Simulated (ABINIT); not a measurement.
**Beyond one shot: LiBr (P6_3mc)**

Wanted: G0W0 and self-consistent gaps of LiBr (P6_3mc), with the cost of the cycles.

Calculated with ABINIT 10.8.3; LDA and many-body steps on it, plane waves.

## Step 1: Starting point

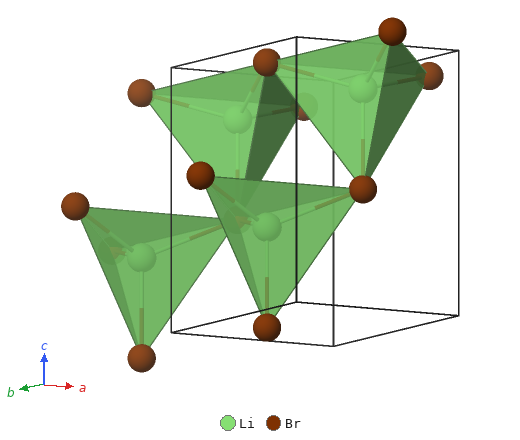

The starting structure, seen from a free direction (lithium green, bromine brown). 1×2×1 cells are drawn. Some periodic images of atoms are drawn too.

Structure file:

```cif
data_structure
_symmetry_space_group_name_H-M 'P6_3mc'
_symmetry_Int_Tables_number 186
_cell_length_a 4.1399
_cell_length_b 4.1399
_cell_length_c 6.6933
_cell_angle_alpha 90.000
_cell_angle_beta 90.000
_cell_angle_gamma 120.000
_cell_volume 99.34
loop_
_atom_site_label
_atom_site_type_symbol
_atom_site_symmetry_multiplicity
_atom_site_Wyckoff_symbol
_atom_site_fract_x
_atom_site_fract_y
_atom_site_fract_z
_atom_site_occupancy
Li1 Li 2 b 0.66667 0.33333 0.87688 1
Br1 Br 2 b 0.66667 0.33333 0.49812 1
```

The cell and positions are those that the Materials Project relaxed with its own functionals (PBE, PBE+U or r2SCAN), kept fixed. This is not the form that LiBr usually takes at ambient conditions.

## Step 2: Empty states on the mesh, 3×3×2 mesh, 81 bands

This step: ABINIT 10.8.3; DFT, LDA, plane waves, norm-conserving pseudopotentials.

The sums over transitions need many empty states on a uniform mesh; this step solves for them.

run.abi reads:

```
acell 3*1.0 Angstrom
rprim 
  4.139870978409 -0.000000000002 0.000000000000
  -2.069935489203 3.585233435693 0.000000000000
  0.000000000000 0.000000000000 6.693291490000
ntypat 2
znucl 3 35
natom 4
typat 1 1 2 2
xred 
  0.666666666667 0.333333333333 0.876875240000
  0.333333333333 0.666666666667 0.376875240000
  0.666666666667 0.333333333333 0.498122760000
  0.333333333333 0.666666666667 0.998122760000
pp_dirpath "pseudos"
pseudos "Li.upf, Br.upf"
ecut 33
ngkpt 3 3 2
nshiftk 1
shiftk 0 0 0
kptopt 1
chksymbreak 0
iscf -2
irdden 1
istwfk *1
nband 81
nbdbuf 6
tolwfr 1e-09
nstep 60
prtvol 0
indata_prefix "in"
outdata_prefix "out"
tmpdata_prefix "tmp"
```

Command:

```
OMP_NUM_THREADS=1 mpirun -n 4 abinit run.abi > log
```

Numbers of over 12 decimals in the logs are rounded to 6 here.

The program printed:

```text
.Version 10.8.3 of ABINIT. v10.8.2 released Aug 2026.

 Symmetries : space group P6_3 m c (#186); Bravais hP (primitive hexag.)
[... echo of the input left out ...]
== DATASET  1 ==================================================================
-   mpi_nproc: 4, omp_nthreads: 1 (-1 if OMP is not activated)

--- !DatasetInfo
iteration_state: {dtset: 1, }
dimensions: {natom: 4, nkpt: 6, mband: 81, nsppol: 1, nspinor: 1, nspden: 1, mpw: 6102, }
cutoff_energies: {ecut:  33.0, pawecutdg:  -1.0, }
[...]
1.35012    1.36485    1.36485    1.37311    1.37311    1.41900    1.43954    1.45472
   1.45472    1.47908    1.48553    1.48553    1.50293    1.50293    1.52874    1.53234
   1.53277
 prteigrs : prtvol=0 or 1, do not print more k-points.

== END DATASET(S) ==============================================================
================================================================================

 -outvars: echo values of variables after computation  --------
            nband          81
             nkpt           6
          spgroup         186
 [... the other variables as echoed above ...]

 Calculation completed.
```

The job ended after 56 s (4 MPI ranks of Intel Xeon Platinum 8259CL at 2.50GHz (Skylake/Cascade Lake), shared host; peak memory 0.37 GiB).

Numbers from this step:

* gap: 4.634 eV
* k of the valence top: 0, 0, 0
* k of the conduction bottom: 0, 0, 0
* least direct gap: 4.634 eV
* k points computed: 6
* lowest point of the top converged band, above the valence top: 41.47 eV

On this mesh the gap is 4.634 eV.

The density comes from a self-consistent run that is not shown.

## Step 3: Screening, 3×3×2 mesh, 75 bands, screening to 106.1 eV

The RPA dielectric matrix is built and inverted for each q.

This step: RPA screening on LDA, plane waves, norm-conserving pseudopotentials.

run.abi: that of step 2 with these lines changed.

```diff
@@ -22,10 +22,11 @@
 chksymbreak 0
-iscf -2
-irdden 1
 istwfk *1
-nband 81
-nbdbuf 6
-tolwfr 1e-09
-nstep 60
-prtvol 0
+occopt 1
+irdwfk 1
+optdriver 3
+nband 75
+ecuteps 3.9
+inclvkb 2
+awtr 1
+symchi 1
 indata_prefix "in"
```

The program printed:

```text
.Version 10.8.3 of ABINIT. v10.8.2 released Aug 2026.

 Symmetries : space group P6_3 m c (#186); Bravais hP (primitive hexag.)
[... echo of the input left out ...]
== DATASET  1 ==================================================================
-   mpi_nproc: 4, omp_nthreads: 1 (-1 if OMP is not activated)

--- !DatasetInfo
iteration_state: {dtset: 1, }
dimensions: {natom: 4, nkpt: 6, mband: 75, nsppol: 1, nspinor: 1, nspden: 1, mpw: 6102, }
cutoff_energies: {ecut:  33.0, pawecutdg:  -1.0, }
electrons: {nelect:   2.00000000E+01, charge:   0.00000000E+00, occopt:   1.00000000E+00, tsmear:   1.00000000E-02, }

 SCREENING: Calculation of the susceptibility and dielectric matrices

 Based on a program developped by R.W. Godby, V. Olevano, G. Onida, and L. Reining.
 Incorporated in ABINIT by V. Olevano, G.-M. Rignanese, and M. Torrent.
.Using double precision arithmetic ; gwpc =  8

[... cell and pseudopotentials left out ...]
--------------------------------------------------------------------------------

 ==== K-mesh for the wavefunctions ====
 Number of points in the irreducible wedge :     6
[... list of points left out ...]
 Together with 12 symmetry operations and time-reversal symmetry
 yields    18 points in the full Brillouin Zone.

 ==== Q-mesh for the screening function ====
 Number of points in the irreducible wedge :     6
[... list of points left out ...]
 Together with 12 symmetry operations and time-reversal symmetry
 yields    18 points in the full Brillouin Zone.

 setmesh: FFT mesh size selected  =    27x   27x   48
          total number of points  =        34992

 vcoul_init : cutoff-mode = AUXILIARY_FUNCTION
 q-points for optical limit:   1
     1)      0.000010    0.000020    0.000030

- screening: taking advantage of time-reversal symmetry
- Maximum band index for partially occupied states nbvw = 10
- Remaining bands to be divided among processors   nbcw = 65
- Number of bands treated by each node ~16

 Number of electrons calculated from density =   20.0000; Expected =   20.0000
 average of density, n =  0.029832
 r_s =    2.0002
 omega_plasma =   16.6610 [eV]

 calculating chi0 at frequencies [eV] :
  1    0.000000E+00    0.000000E+00
  2    0.000000E+00    1.666097E+01

--------------------------------------------------------------------------------
  q-point number  1        q = ( 0.000000, 0.000000, 0.000000) [r.l.u.]
--------------------------------------------------------------------------------
[... chi0 elements left out ...]
 For q-point:  0.000010 0.000020 0.000030
  dielectric constant =   2.8130
  dielectric constant without local fields =   3.3647

  Average fulfillment of the sum rule on Im[epsilon] for q-point    1 :     69.40  [%]
[... wings left out ...]
  q-point number  2        q = ( 0.333333, 0.000000, 0.000000) [r.l.u.]
--------------------------------------------------------------------------------
[... chi0 elements left out ...]
  Average fulfillment of the sum rule on Im[epsilon] for q-point    2 :     75.56  [%]

 [... 4 further q-points ...]
```

Wall time 26 s (4 MPI ranks); peak memory 0.78 GiB.

This step gave:

```
ε∞ with local fields, on this mesh, along the program's q direction : 2.813
the same without local fields                                       : 3.365
plasma frequency                                                    : 16.66 eV
plane waves in the screening matrix                                 : 251
```

Local fields lower ε∞ by 16 %. On a Γ-centred mesh this coarse the value itself is usually too large, while a short band sum pulls it down.

## Step 4: G0W0

The self-energy is evaluated for the states that the input lists, and the levels follow from it, in one-shot runs by the linearised quasiparticle equation.

This step: G0W0 on LDA, plane waves, norm-conserving pseudopotentials.

run.abi: that of step 3 with these lines changed.

```diff
@@ -25,8 +25,15 @@
 irdwfk 1
-optdriver 3
+optdriver 4
 nband 75
+gwcalctyp 0
+ecutsigx 33
+symsigma 1
+nkptgw 1
+kptgw 
+  0.0000000000 0.0000000000 0.0000000000
+bdgw 
+  8 12
 ecuteps 3.9
-inclvkb 2
-awtr 1
-symchi 1
+irdscr 1
+ppmodel 1
 indata_prefix "in"
```

The program printed:

```text
.Version 10.8.3 of ABINIT. v10.8.2 released Aug 2026.

 Symmetries : space group P6_3 m c (#186); Bravais hP (primitive hexag.)
[... echo of the input left out ...]
== DATASET  1 ==================================================================
-   mpi_nproc: 4, omp_nthreads: 1 (-1 if OMP is not activated)

--- !DatasetInfo
iteration_state: {dtset: 1, }
dimensions: {natom: 4, nkpt: 6, mband: 75, nsppol: 1, nspinor: 1, nspden: 1, mpw: 6102, }
cutoff_energies: {ecut:  33.0, pawecutdg:  -1.0, }
electrons: {nelect:   2.00000000E+01, charge:   0.00000000E+00, occopt:   1.00000000E+00, tsmear:   1.00000000E-02, }

 SIGMA: Calculation of the GW corrections

 Based on a program developped by R.W. Godby, V. Olevano, G. Onida, and L. Reining.
 Incorporated in ABINIT by V. Olevano, G.-M. Rignanese, and M. Torrent.
.Using double precision arithmetic ; gwpc =  8

[... cell and pseudopotentials left out ...]
--------------------------------------------------------------------------------

 ==== K-mesh for the wavefunctions ====
 Number of points in the irreducible wedge :     6
[... list of points left out ...]
 Together with 12 symmetry operations and time-reversal symmetry
 yields    18 points in the full Brillouin Zone.

 ==== Q-mesh for screening function ====
 Number of points in the irreducible wedge :     6
[... list of points left out ...]
 Together with 12 symmetry operations and time-reversal symmetry
 yields    18 points in the full Brillouin Zone.

 vcoul_init : cutoff-mode = AUXILIARY_FUNCTION
 q-points for optical limit:   1
     1)      0.000010    0.000020    0.000030
 setmesh: FFT mesh size selected  =    36x   36x   72
          total number of points  =        93312

 Number of electrons calculated from density =   20.0000; Expected =   20.0000
 average of density, n =  0.029832
 r_s =    2.0002
 omega_plasma =   16.6610 [eV]

 === KS Band Gaps ===
  >>>> For spin  1
   Minimum direct gap =   4.6339 [eV], located at k-point      :   0.0000  0.0000  0.0000
   Fundamental gap    =   4.6339 [eV], Top of valence bands at :   0.0000  0.0000  0.0000
                                       Bottom of conduction at :   0.0000  0.0000  0.0000
 SIGMA fundamental parameters:
 PLASMON POLE MODEL  1
 number of plane-waves for SigmaX                 6039
 number of plane-waves for SigmaC and W            251
 number of plane-waves for wavefunctions          6039
 number of bands                                    75
 number of independent spin polarizations            1
 number of spinorial components                      1
 number of k-points in IBZ                           6
 number of q-points in IBZ                           6
 number of symmetry operations                      12
 number of k-points in BZ                           18
 number of q-points in BZ                           18
 number of frequencies for dSigma/dE                 9
 frequency step for dSigma/dE [eV]                0.25
 number of omega for Sigma on real axis              0
 max omega for Sigma on real axis  [eV]           0.00
 zcut for avoiding poles [eV]                     0.10

 EPSILON^-1 parameters (SCR file):
 dimension of the eps^-1 matrix on file            251
 dimension of the eps^-1 matrix used               251
 number of plane-waves for wavefunctions          6039
 number of bands                                    75
 number of q-points in IBZ                           6
 number of frequencies                               2
 number of real frequencies                          1
 number of imag frequencies                          1

 matrix elements of self-energy operator (all in [eV])

 Perturbative Calculation

--- !SelfEnergy_ee
iteration_state: {dtset: 1, }
kpoint     : [   0.000,    0.000,    0.000, ]
spin       : 1
KS_gap     :    4.634
QP_gap     :    7.046
Delta_QP_KS:    2.412
data: !SigmaeeData |
     Band     E0 <VxcDFT>   SigX SigC(E0)      Z dSigC/dE  Sig(E)    E-E0       E
        8  -1.089 -12.919 -16.584   2.155   0.815  -0.228 -14.149  -1.230  -2.319
        9  -1.089 -12.919 -16.584   2.155   0.815  -0.228 -14.149  -1.230  -2.319
       10  -1.047 -12.934 -16.521   2.109   0.815  -0.227 -14.138  -1.204  -2.251
       11   3.587  -7.533  -3.325  -2.791   0.853  -0.173  -6.325   1.208   4.795
       12   5.619  -8.015  -3.455  -2.897   0.848  -0.179  -6.605   1.410   7.029

== END DATASET(S) ==============================================================
================================================================================

 -outvars: echo values of variables after computation  --------
           etotal      0.0000000000E+00
            nband          75
             nkpt           6
          spgroup         186
 [... the other variables as echoed above ...]

 Calculation completed.
```

Elapsed: 8 s, on 4 MPI ranks; peak memory 0.65 GiB; 31 s of CPU time.

This step gave:

```
G0W0 gap on the points computed              : 7.046 eV
starting gap on the mesh                     : 4.634 eV
k of the valence top                         : 0, 0, 0
k of the conduction bottom                   : 0, 0, 0
Z at the valence top                         : 0.815
Z at the conduction bottom                   : 0.853
least direct G0W0 gap on the computed points : 7.046 eV
```

The gap on the mesh goes from 4.63 eV to 7.05 eV, a correction of +2.41 eV.

## Step 5: evGW0, cycle 1

This step: evGW0 on LDA, plane waves, norm-conserving pseudopotentials.

run.abi: that of step 4 with these lines changed.

```diff
@@ -27,10 +27,20 @@
 nband 75
-gwcalctyp 0
+gwcalctyp 10
 ecutsigx 33
 symsigma 1
-nkptgw 1
+nkptgw 6
 kptgw 
   0.0000000000 0.0000000000 0.0000000000
+  0.3333333333 0.0000000000 0.0000000000
+  0.3333333333 0.3333333333 0.0000000000
+  0.0000000000 0.0000000000 0.5000000000
+  0.3333333333 0.0000000000 0.5000000000
+  0.3333333333 0.3333333333 0.5000000000
 bdgw 
-  8 12
+  1 18
+  1 18
+  1 18
+  1 18
+  1 18
+  1 18
 ecuteps 3.9
```

The program printed:

```text
.Version 10.8.3 of ABINIT. v10.8.2 released Aug 2026.

 Symmetries : space group P6_3 m c (#186); Bravais hP (primitive hexag.)
[... echo of the input left out ...]
== DATASET  1 ==================================================================
-   mpi_nproc: 4, omp_nthreads: 1 (-1 if OMP is not activated)

--- !DatasetInfo
iteration_state: {dtset: 1, }
dimensions: {natom: 4, nkpt: 6, mband: 75, nsppol: 1, nspinor: 1, nspden: 1, mpw: 6102, }
cutoff_energies: {ecut:  33.0, pawecutdg:  -1.0, }
electrons: {nelect:   2.00000000E+01, charge:   0.00000000E+00, occopt:   1.00000000E+00, tsmear:   1.00000000E-02, }

 SIGMA: Calculation of the GW corrections

 Based on a program developped by R.W. Godby, V. Olevano, G. Onida, and L. Reining.
 Incorporated in ABINIT by V. Olevano, G.-M. Rignanese, and M. Torrent.
.Using double precision arithmetic ; gwpc =  8

[... cell and pseudopotentials left out ...]
--------------------------------------------------------------------------------

 ==== K-mesh for the wavefunctions ====
 Number of points in the irreducible wedge :     6
[... list of points left out ...]
 Together with 12 symmetry operations and time-reversal symmetry
 yields    18 points in the full Brillouin Zone.

 ==== Q-mesh for screening function ====
 Number of points in the irreducible wedge :     6
[... list of points left out ...]
 Together with 12 symmetry operations and time-reversal symmetry
 yields    18 points in the full Brillouin Zone.

 vcoul_init : cutoff-mode = AUXILIARY_FUNCTION
 q-points for optical limit:   1
     1)      0.000010    0.000020    0.000030
 setmesh: FFT mesh size selected  =    36x   36x   72
          total number of points  =        93312

 Number of electrons calculated from density =   20.0000; Expected =   20.0000
[...]
data: !SigmaeeData |
     Band     E_DFT   <VxcDFT>   E(N-1)  <Hhartree>   SigX  SigC[E(N-1)]    Z     dSigC/dE  Sig[E(N)]  DeltaE  E(N)_pert E(N)_diago
[...]
--- !SelfEnergy_ee
iteration_state: {dtset: 1, }
kpoint     : [   0.333,    0.333,    0.500, ]
spin       : 1
KS_gap     :    7.711
QP_gap     :   10.400
Delta_QP_KS:    2.690
data: !SigmaeeData |
     Band     E_DFT   <VxcDFT>   E(N-1)  <Hhartree>   SigX  SigC[E(N-1)]    Z     dSigC/dE  Sig[E(N)]  DeltaE  E(N)_pert E(N)_diago
[...]
17     9.797    -8.046     9.797    17.843    -3.150    -3.075     0.841    -0.190    -6.516     1.531    11.328    11.618
       18     9.797    -8.046     9.797    17.843    -3.150    -3.075     0.841    -0.190    -6.516     1.531    11.328    11.618

 New Fermi energy :        4.554262E-02 Ha ,    1.239278E+00 eV
 New Exchange energy :    -8.004018E+00 Ha ,   -2.178004E+02 eV

 === QP Band Gaps ===
  >>>> For spin  1
   Minimum direct gap =   7.5282 [eV], located at k-point      :   0.0000  0.0000  0.0000
   Fundamental gap    =   7.5282 [eV], Top of valence bands at :   0.0000  0.0000  0.0000
                                       Bottom of conduction at :   0.0000  0.0000  0.0000

 writing QP data on file : out_QPS

 Convergence of QP corrections
 >>>>> For spin  1 <<<<<
.  kptgw no:  1; Maximum DeltaE = (  -8.193  -0.000) for band index:  1
.  kptgw no:  2; Maximum DeltaE = (  -8.213  -0.001) for band index:  1
.  kptgw no:  3; Maximum DeltaE = (  -8.214   0.000) for band index:  1
.  kptgw no:  4; Maximum DeltaE = (  -8.200  -0.002) for band index:  2
.  kptgw no:  5; Maximum DeltaE = (  -8.208  -0.004) for band index:  1
.  kptgw no:  6; Maximum DeltaE = (  -8.209  -0.002) for band index:  2

== END DATASET(S) ==============================================================
================================================================================

 -outvars: echo values of variables after computation  --------
           etotal      0.0000000000E+00
            nband          75
             nkpt           6
          spgroup         186
 [... the other variables as echoed above ...]

 Calculation completed.
```

It took 1.9 min on 4 MPI ranks; peak memory 1.5 GiB.

Numbers from this step:

| Item | Value |
| --- | --- |
| quasiparticle gap on the mesh | 7.528 eV |
| gap of the density functional on the mesh | 4.634 eV |
| k of the valence top | 0, 0, 0 |
| k of the conduction bottom | 0, 0, 0 |
| Z at the valence top | 0.815 |
| Z at the conduction bottom | 0.853 |
| least direct quasiparticle gap on the computed points | 7.528 eV |

Against G0W0 in ABINIT (3×3×2 mesh, 75 bands, screening to 106.1 eV, Godby-Needs plasmon pole), the gap moves by +0.482 eV. This first cycle still uses the starting levels; it takes the full correction, at all points of the mesh, and its linearised value is 7.046 eV.

## Step 6: evGW0, cycle 2

The corrected levels of the last cycle go back in.

run.abi: that of step 5 with these lines changed.

```diff
@@ -48,2 +48,3 @@
 ppmodel 1
+irdqps 1
 indata_prefix "in"
```

The program printed:

```text
.Version 10.8.3 of ABINIT. v10.8.2 released Aug 2026.

 Symmetries : space group P6_3 m c (#186); Bravais hP (primitive hexag.)
[... echo of the input left out ...]
== DATASET  1 ==================================================================
-   mpi_nproc: 4, omp_nthreads: 1 (-1 if OMP is not activated)

--- !DatasetInfo
iteration_state: {dtset: 1, }
dimensions: {natom: 4, nkpt: 6, mband: 75, nsppol: 1, nspinor: 1, nspden: 1, mpw: 6102, }
cutoff_energies: {ecut:  33.0, pawecutdg:  -1.0, }
[...]
.  kptgw no:  4; Maximum DeltaE = (  -0.409   0.041) for band index:  4
.  kptgw no:  5; Maximum DeltaE = (  -0.299   0.054) for band index:  3
.  kptgw no:  6; Maximum DeltaE = (  -0.257   0.037) for band index:  4

== END DATASET(S) ==============================================================
================================================================================

 -outvars: echo values of variables after computation  --------
           etotal      0.0000000000E+00
            nband          75
             nkpt           6
          spgroup         186
 [... the other variables as echoed above ...]

 Calculation completed.
```

It took 1.9 min on 4 MPI ranks; peak memory 1.5 GiB; 7.5 min of CPU time.

This step gave:

| Property | Result |
| --- | --- |
| quasiparticle gap on the mesh | 7.391 eV |
| gap of the density functional on the mesh | 4.634 eV |
| k of the valence top | 0, 0, 0 |
| k of the conduction bottom | 0, 0, 0 |
| least direct quasiparticle gap on the computed points | 7.391 eV |

Against the cycle before, the gap moves by −0.137 eV.

(Continued in part 2 of 3.)

[Paths, hosts, dates, memory and timing lines, banners, echoed tables and standing remarks are left out of the program output.]

[Logs are printed without paths, hosts, clocks, repeated set-up lines and the standing remarks that a program may print on its own settings, such as how far it seeks lower states.]

[Runs of the session that timed out or met a known fault of the program may be left out.]

[Hosts, paths, dates, database ids (printed as entryN), source tags and the programs' standing remarks are cut or masked in the printed files.]

[G0W0 gaps are taken among the corrected bands and points alone; a level outside them can change the order at an edge.]

[Where the unnamed code stands beside ABINIT at settings called matched, ABINIT's density can come from a denser mesh and the files from another edition; pairs whose starting gaps differed by over 0.03 eV were left out, so agreement reads better than it is.]
